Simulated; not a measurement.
# MoS2 (2H monolayer): spin-orbit coupling beyond the local functionals

Aim: the spin-orbit change of the gap of MoS2 (2H monolayer).

Calculated with the unnamed code; density functionals with and without spin-orbit coupling, plane waves, PAW.

**Experimental background.**

- Gap 2.3 eV: quasiparticle (electronic) gap from STS, on graphene; scanning tunnelling spectroscopy; 77 K; monolayer on graphene (“Slow cooling and efficient extraction of C-exciton hot carriers in MoS2 monolayer”, 2017, pmc:5227064).

- Gap 1.84 eV: optical gap, A-exciton transition energy from PL; photoluminescence; 77 K; monolayer (mechanically exfoliated monolayer) (“Lifetime of Excitons in Janus Monolayer MoSSe Prepared from Exfoliated MoSe2”, 2021, arxiv:2112.11211).

- Gap 2.4 eV: quasiparticle gap of monolayer from STS; scanning tunnelling spectroscopy; monolayer (CVD-grown on highly oriented pyrolytic graphite, n-type, UHV) on HOPG (“Nanoscale redox mapping at the MoS2-liquid interface”, 2021, pmc:7910562).

- Gap 1.81 eV: optical gap, photoluminescence peak (A exciton at K); photoluminescence, 488 nm excitation; 300 K; monolayer (exfoliated monolayer region next to a heterostructure, in vacuum) (“Light matter interaction in transition metal dichalcogenides and their heterostructures”, 2016, arxiv:1611.05255).

- Gap 2.33 eV: quasiparticle gap onset from absorbance critical point analysis; optical absorbance, critical point analysis; 300 K; monolayer (exfoliated monolayer on hBN) on hBN (“Impact of intrinsic and extrinsic imperfections on the electronic and optical properties of MoS2”, 2019, arxiv:1905.01242).

This is a selection; 32 further reports are not listed.

## 1. Starting point

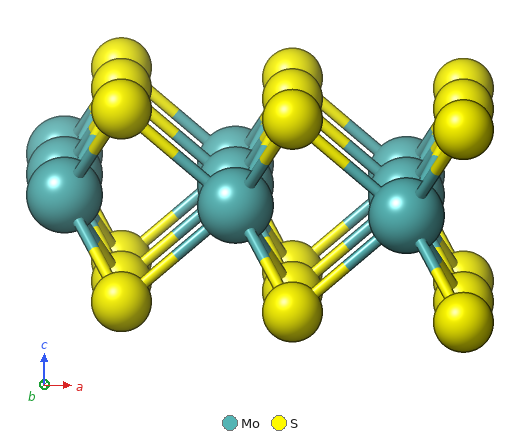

The starting structure, seen nearly edge on (molybdenum teal, sulfur yellow). 3×3×1 cells are drawn.

The cell holds 3 atoms: 1 Mo and 2 S. Cell: a = 3.185 Å, b = 3.185 Å, c = 30.573 Å, α = 90.0°, β = 90.0°, γ = 120.0°. Vacuum lies along c.

The structure was relaxed with PBE. The runs that relaxed it are not among those shown. The default PAW set here is soft_2. Its files were made with PBE. The Coulomb interaction is cut off across the vacuum.

## 2. HSE06, 6×6×1 mesh

This step: DFT, HSE06, plane waves, PAW.

File input.yaml:

```yaml
crystal:
  lattice:
    - [3.1851853688, 0.0, 0.0]
    - [-1.5925926844, 2.7584514451, 0.0]
    - [0.0, 0.0, 30.5725179208]
  atoms:
    - { symbol: Mo, position: [0.3333333333, 0.6666666667, 0.2943820337] }
    - { symbol: S, position: [0.6666666667, 0.3333333333, 0.3454928688] }
    - { symbol: S, position: [0.6666666667, 0.3333333333, 0.2432711985] }
  periodic: [true, true, false]
kpoints:
  mp_grid: { grid: [6, 6, 1] }
  band_path:
    path: [[0.0, 0.0, 0.0], [0.5, 0.0, 0.0], [0.3333333333, 0.3333333333, 0.0]]
    npoints: 1
hamiltonian:
  xc: hse06
scf:
  occupations: { method: fixed }
  n_extra_bands: 5
output:
  eigenvalues: true
```

Started as:

```sh
dft run input.yaml --threads 2 --pin off --max-ram 92160MiB --backend cuda --events-out ev --progress --plain --runs-dir out --devices 1 --max-vram 13GiB  # rebuilt from the run's record
```

Numbers of over 12 decimals in the logs are rounded to 6 here.

What it wrote:

```text
scf.n_extra_bands = 5 over 13 filled bands (N_el = 26.0): the run solves 18 bands
GPUs: using 1 of 1 available (devices: 1).
Engine: dft, x86_64-unknown-linux-gnu
Pseudopotentials: kind: paw
Pseudopotential: Mo, paw, valence charge 14, recommended cutoff 420 eV (normal), Mo.paw
Pseudopotential: S, paw, valence charge 6, recommended cutoff 420 eV (normal), S.paw
Functional definition: HSE06
  parameter a = 0.25
  parameter omega = 0.11/bohr
  exchange = pbe_x - a*pbe_x_sr(omega) + a*exact_x_sr(omega)
  correlation = pbe_c
davidson cushion auto → on  (no smearing: the cushion is to keep the highest requested band from converging to the state above it; pin scf.eigensolver.cushion to override)
device memory: the entry about to start is reckoned to put 1.5 GiB on a device that reports 57.7 GiB free (of which the cap on the GPU budget leaves the run 13.0 GiB)
GPU FFT provider: cuFFT
GPU libraries: cuBLAS 13.8.2, cuFFT 12.4.0, cuSOLVER 12.3.4
Crystal: 3 atoms, lattice volume = 268.616 Å³
Basis set: ecut = 420 eV, 5275 PW (Γ)
Bands: 18, of which v1, the nominal top of the filled ones, is band 13 counted from 1 (12 counted from 0)
Symmetry: 12 space group operations
Space group: P-6m2 (ITA 187), of the structure as read, at distance tolerance 6.5e-5 Å
k-points: 7 of 36 (time reversal used)
Non-local potential: Mo, projectors of the file, l = 0: 3, l = 1: 2, l = 2: 2, l = 3: 1
Non-local potential: S, projectors of the file, l = 0: 2, l = 1: 2, l = 2: 2
PAW form: soft (Blöchl's): semilocal exchange-correlation on the pseudo side does not see the compensation charge
PAW frozen core: Mo, regenerated for the run's functional, and the local potential with it (the file was generated under x = pbe(κ = 0.804, μ = 0.219515), c = pbe(β = 0.066725))
PAW frozen core: S, regenerated for the run's functional, and the local potential with it (the file was generated under x = pbe(κ = 0.804, μ = 0.219515), c = pbe(β = 0.066725))
PAW one-centre angular grid: Mo, 590 points (default); XC on 64 Gauss nodes
PAW one-centre angular grid: S, 110 points (default); XC on 64 Gauss nodes
Initial density: superposition of atomic densities (neutral atoms: chi_scale 0, normalization atom), corrected by the library's trained network
Initial wavefunctions: pseudopotential atomic-orbital guess
GPU buffer pool allocated for 124416 grid points (all kernels)
GPU transforms: local potential and band sums: pruned to the plane-wave sphere, on 24×24×216
Functional: x = pbe(κ = 0.804, μ = 0.219515), c = pbe(β = 0.066725), warm-up for x = pbe(κ = 0.804, μ = 0.219515) + 0.25 (exact − pbe) at short range (hse, ω = 0.207870 Å⁻¹), c = pbe(β = 0.066725); HSE06 as pw.x's `hse` composes it (authors' and Libxc's form: `xc: wpbeh`)
[...]
Exchange kernel: α = 0.2500, screened, ω = 0.2079 Å⁻¹, Wigner–Seitz truncation, v(0) = 1044.5071 eV·Å³, q-mesh 6×6×1, nearest image of the exchange supercell L = 19.11 Å, pair-density grid 20×20×216, without the augmentation charges, whose exchange is taken in its separable form by FFT convolution over the k-point mesh (the finest that the files' search goes to), smooth part of the exact exchange by density-matrix convolution in up to 4.52 GiB of GPU memory as planned if the GPU has room (build and FFT work areas not counted)
Frozen-core exchange: fock
SCF iter   1: F=—  HF=-6765.808209 eV  |F-HF|=—  |Δ(HF+E_count)|=         —  Δρ=1.92e-5  dr2=4.80e-7  ethr=2.22e-7  ⟨swp⟩=3.6  Hψ=312  notcnv=0
preconditioner: auto → none  [insulator: Δε(μ)=2.132 eV  Ē_g=10.172 eV  n_scr=16 (ndim 8)  ℏωp=9.6 eV  f_vac=0.771]
iter 2 solved again at ethr=1.25e-10 eV; its pass at ethr=1.72e-9 eV (dr2=3.26e-8 eV) is discarded
SCF iter   2: F=-6765.808209 eV  HF=-6765.808209 eV  |F-HF|=1.36e-9  |Δ(HF+E_count)|=   5.82e-8  Δρ=7.29e-6  dr2=5.78e-8  ethr=1.25e-10  ⟨swp⟩=3.9  Hψ=705  notcnv=0  defer=2
SCF 3 converged in 2 iterations: F = -6765.808209 eV  dr2 = 5.78e-8
hybrid outer 2: dexx = +2.152e-7 eV, tail = 1.25e-7 eV, Δε = 1.12e-3 eV (about 1.20e-4 eV left of the loop's levels)
device memory: the entry about to start is reckoned to put 0.8 GiB on a device that reports 53.1 GiB free (of which the cap on the GPU budget leaves the run 13.0 GiB)
NSCF: frozen V_eff on 3 k-points
hybrid SCF converged: 2 outer / 9 inner (+4 warm-up), last move |dexx| = 2.15e-7 eV, tail = 1.25e-7 eV
Stability not checked: this state was not tested for a lower state beside it, because the functional holds exact exchange (a hybrid, or Hartree-Fock), whose exchange loop this test does not read (fock_operator; see scf.lower_state_search)
Free energy (F): -6765.808209 eV
Frozen-core exchange: fock
Harris-Foulkes:  -6765.808209 eV  (|F-HF|=1.36e-9)
Internal energy: -6765.808209 eV  (E = F + TS)
E sigma→0 (E₀):  -6765.808209 eV
Fermi energy:    -6.386465 eV
--- Per-component energies (eV) ---
  E_band       = -622.768660
  E_kinetic    = 652.530253
  E_local      = -45048.896822  (includes V_loc(G=0)·N_el)
  E_nonlocal   = 196.868943
  E_hartree    = 22086.918752
  E_xc         = -303.064465
  E_vxc        = -322.568472  (∫ρ·V_xc dr)
  E_exx        = -64.286416  (= α·E_x^exact, valence–valence)
  E_paw        = -4413.802295  (= ΣΔE_a)
  E_vpaw       = -145.976479  (= ΣTr[D̂ρ^β])
  E_aug_tail   = 0.000043  (compensation charges beyond the density's cutoff)
  E_ewald      = 20128.549740
  E_core_change = -0.625942  (= ΣΔE_core)
  E_smearing   = -0.000000  (= −TS)
  E_closure    = -0.000000  (closes the sum)
  Σ components = -6765.808209   (vs F -6765.808209, Δ=0.00e0)
--- Band table (eV; the first three rows and the last of 7) ---
  k-point 0: bands = [... 9 lower, -8.4692, -8.0789, -8.0789, -6.4229, -2.8899, -2.8899, -2.6489, -2.6489, ... 1 higher]
  k-point 1: bands = [... 9 lower, -8.9498, -8.6958, -7.7046, -6.7600, -3.4245, -3.0841, -3.0726, -2.2270, ... 1 higher]
  k-point 2: bands = [... 9 lower, -9.6029, -8.3136, -8.0152, -7.5114, -3.5382, -3.4031, -2.1848, -1.3980, ... 1 higher]
  k-point 6: bands = [... 9 lower, -10.4782, -9.6638, -8.9227, -6.3865, -4.2544, -2.5199, -2.0539, -0.5243, ... 1 higher]
  the weakly bound empty levels are not read free of the cell's end (exact_exchange)
```

Wall time 15 s (1 × NVIDIA H100 80GB HBM3 (shared by 6 runs) with 2 threads of AMD EPYC 7R13 (Zen 3), shared host); peak memory 1.6 GiB.

In the SCF lines HF is the Harris–Foulkes energy and dr2 the Hartree energy of the density residual, in eV; the loop may stop once dr2 is under the threshold and the program's other checks hold. Hψ counts applications of the Hamiltonian.

Numbers from this step:

```
gap                     : 2.132 eV
valence top at          : K
conduction bottom at    : K
least direct gap        : 2.132 eV
exact-exchange fraction : 0.25
```

The gap is direct, at (0.333, 0.333, 0.000).

## 3. HSE06+SOC, 6×6×1 mesh

Spin-orbit coupling can split or shift the edges; a non-collinear run measures by how much.

This step: DFT, HSE06 with spin-orbit coupling, plane waves, PAW.

Changes to input.yaml since step 2:

```diff
@@ -19,3 +19,6 @@
   occupations: { method: fixed }
-  n_extra_bands: 5
+  n_extra_bands: 10
+magnetization:
+  noncollinear: true
+  spin_orbit: true
 output:
```

What it wrote:

```text
[...]
GPUs: using 1 of 1 available (devices: 1).
[...]
non-collinear run that drives no moment, with spin-orbit: no starting moment large enough to seed its density (crystal.atoms[].spin), no starting occupations that ask for one, no magnetisation constraint and no magnetic field, so the semilocal B_xc is pinned to zero
[...]
GPU FFT provider: cuFFT
GPU libraries: cuBLAS 13.8.2, cuFFT 12.4.0, cuSOLVER 12.3.4
Crystal: 3 atoms, lattice volume = 268.616 Å³
Basis set: ecut = 420 eV, 5275 PW (Γ)
Bands: 36, of which v1, the nominal top of the filled ones, is band 26 counted from 1 (25 counted from 0)
Symmetry: 12 space group operations + 12 with time reversal
[...]
k-points: 7 of 36 (time reversal used)
Projection manifold: j_resolved (fully-relativistic pseudo-atomic orbitals)
[...]
GPU buffer pool allocated for 124416 grid points (all kernels)
[...]
SCF iter   7: F=-6763.991810 eV  HF=-6763.991940 eV  |F-HF|=1.30e-4  |Δ(HF+E_count)|=   5.55e-4  Δρ=2.06e-4  dr2=1.63e-4  dr2_m=0.00e0 (ungated)  ethr=1.03e-5  |M|=0.00e0 ∫|m|=0.00e0 μB  |m|>n=0.0e0 m-floor=0.0e0 τ_xc=0.0e0  ⟨swp⟩=4.7  Hψ=822  notcnv=0  defer=4
SCF 1 stopped early in 7 iterations: F = -6763.991810 eV  dr2 = 1.63e-4
[...]
GPU FFT provider: cuFFT
GPU libraries: cuBLAS 13.8.2, cuFFT 12.4.0, cuSOLVER 12.3.4
Projection manifold: j_resolved (fully-relativistic pseudo-atomic orbitals)
[...]
GPU buffer pool allocated for 124416 grid points (all kernels)
[...]
Frozen-core exchange: fock
SCF iter   1: F=—  HF=-6764.750193 eV  |F-HF|=—  |Δ(HF+E_count)|=         —  Δρ=5.50e-3  dr2=1.71e-1  dr2_m=0.00e0 (ungated)  ethr=6.28e-6  |M|=0.00e0 ∫|m|=0.00e0 μB  |m|>n=0.0e0 m-floor=0.0e0 τ_xc=0.0e0  β_m=0.30  ⟨swp⟩=10.9  Hψ=1276  notcnv=0
[...]
SCF iter   6: F=-6764.724366 eV  HF=-6764.724372 eV  |F-HF|=5.74e-6  |Δ(HF+E_count)|=   9.27e-6  Δρ=3.19e-5  dr2=7.26e-6  dr2_m=0.00e0 (ungated)  ethr=7.90e-8  |M|=0.00e0 ∫|m|=0.00e0 μB  |m|>n=0.0e0 m-floor=0.0e0 τ_xc=0.0e0  ⟨swp⟩=3.6  Hψ=755  notcnv=0  defer=2
SCF 2 stopped early in 6 iterations: F = -6764.724366 eV  dr2 = 7.26e-6
hybrid outer 1: dexx = +8.459e-3 eV, tail = 2.51e-5 eV
GPU FFT provider: cuFFT
GPU libraries: cuBLAS 13.8.2, cuFFT 12.4.0, cuSOLVER 12.3.4
Projection manifold: j_resolved (fully-relativistic pseudo-atomic orbitals)
GPU buffer pool allocated for 124416 grid points (all kernels)
[...]
Frozen-core exchange: fock
SCF iter   1: F=—  HF=-6764.724353 eV  |F-HF|=—  |Δ(HF+E_count)|=         —  Δρ=3.24e-5  dr2=5.23e-6  dr2_m=0.00e0 (ungated)  ethr=4.83e-7  |M|=0.00e0 ∫|m|=0.00e0 μB  |m|>n=0.0e0 m-floor=0.0e0 τ_xc=0.0e0  β_m=0.30  ⟨swp⟩=3.4  Hψ=599  notcnv=0
[...]
SCF iter   5: F=-6764.724353 eV  HF=-6764.724353 eV  |F-HF|=3.45e-10  |Δ(HF+E_count)|=   1.62e-8  Δρ=4.93e-7  dr2=7.30e-9  dr2_m=0.00e0 (ungated)  ethr=3.42e-10  |M|=0.00e0 ∫|m|=0.00e0 μB  |m|>n=0.0e0 m-floor=0.0e0 τ_xc=0.0e0  ⟨swp⟩=3.0  Hψ=608  notcnv=0
SCF 3 converged in 5 iterations: F = -6764.724353 eV  dr2 = 7.30e-9
[...]
NSCF: frozen V_eff on 3 k-points
[...]
Magnetization: |M| = 0.0000 μB,  M = (+0.0000, +0.0000, +0.0000) μB
Absolute magnetization: 0.0000 μB (∫|m|)
  site 0: m = (+0.0000, +0.0000, +0.0000) μB, |m| = 0.0000 μB  (R = 1.00 Å)
  site 1: m = (+0.0000, +0.0000, +0.0000) μB, |m| = 0.0000 μB  (R = 1.00 Å)
  site 2: m = (+0.0000, +0.0000, +0.0000) μB, |m| = 0.0000 μB  (R = 1.00 Å)
Free energy (F): -6764.724353 eV
Frozen-core exchange: fock
[...]
Internal energy: -6764.724353 eV  (E = F + TS)
E sigma→0 (E₀):  -6764.724353 eV
Fermi energy:    -6.289557 eV
[...]
--- Band table (eV; the first three rows and the last of 7) ---
  k-point 0: bands = [... 22 lower, -8.0285, -8.0285, -6.4165, -6.4165, -2.9393, -2.9393, -2.8502, -2.8502, ... 6 higher]
  k-point 1: bands = [... 22 lower, -7.7052, -7.7052, -6.7561, -6.7561, -3.4297, -3.4297, -3.0990, -3.0990, ... 6 higher]
  k-point 2: bands = [... 22 lower, -8.0139, -8.0139, -7.5049, -7.5049, -3.5534, -3.5534, -3.3876, -3.3876, ... 6 higher]
  k-point 6: bands = [... 22 lower, -8.9374, -8.9099, -6.4788, -6.2896, -4.2648, -4.2475, -2.5361, -2.5053, ... 6 higher]
  the weakly bound empty levels are not read free of the cell's end (exact_exchange)
```

Wall time 29 s (1 × NVIDIA H100 80GB HBM3 (shared by 6 runs) with 2 threads); peak memory 1.9 GiB.

Numbers from this step:

- gap: 2.025 eV
- valence top at: K
- conduction bottom at: K
- least direct gap: 2.025 eV
- exact-exchange fraction: 0.25

The gap stands −0.11 eV against HSE06.

## 4. Together

Times are wall times on 1 × NVIDIA H100 80GB HBM3 (shared by 6 runs) with 2 threads of AMD EPYC 7R13 (Zen 3), shared host, good to a factor of about two.

```csv
level,gap (eV),with coupling (eV),change (eV),time,with coupling
HSE06,2.13,2.02,−0.11,15 s,29 s
```

## 5. Results

```json
{
 "HSE06": "2.13 eV",
 "HSE06+SOC": "2.02 eV"
}
```

In words: Spin-orbit coupling changes the gap by −0.11 eV and the least direct gap by −0.11 eV. Against experiment, by HSE06+SOC: the gap of 2.02 eV lies −0.28 eV from the measured 2.3 eV (electronic, 77 K, on graphene, 2017); the direct gap of 2.02 eV lies +0.18 eV from the measured 1.84 eV (exciton, 77 K, 2021); the gap of 2.02 eV lies −0.38 eV from the measured 2.4 eV (electronic, on HOPG, 2021); the direct gap of 2.02 eV lies +0.21 eV from the measured 1.81 eV (exciton, 300 K, 2016); the gap of 2.02 eV lies −0.31 eV from the measured 2.33 eV (electronic, 300 K, on hBN, 2019). An exciton line or allowed optical edge lies below the quasiparticle gap by the binding energy; a forbidden edge can push the onset above it. The computed sheet is free-standing; a substrate or cover screens it further and lowers both gap and binding, while the exciton line moves little. The lattice is static and excitons are left out.

[Paths, hosts, dates, memory and timing lines, banners, echoed tables and standing remarks are left out of the program output.]

[Logs are printed without paths, hosts, clocks, repeated set-up lines and the standing remarks that a program may print on its own settings, such as how far it seeks lower states.]

[Runs of the session that timed out or met a known fault of the program may be left out.]

[Cells called generated may have been cut or substituted from an entry of the Crystallography Open Database or the Materials Project.]

[Hosts, paths, dates, database ids (printed as entryN), source tags and the programs' standing remarks are cut or masked in the printed files.]
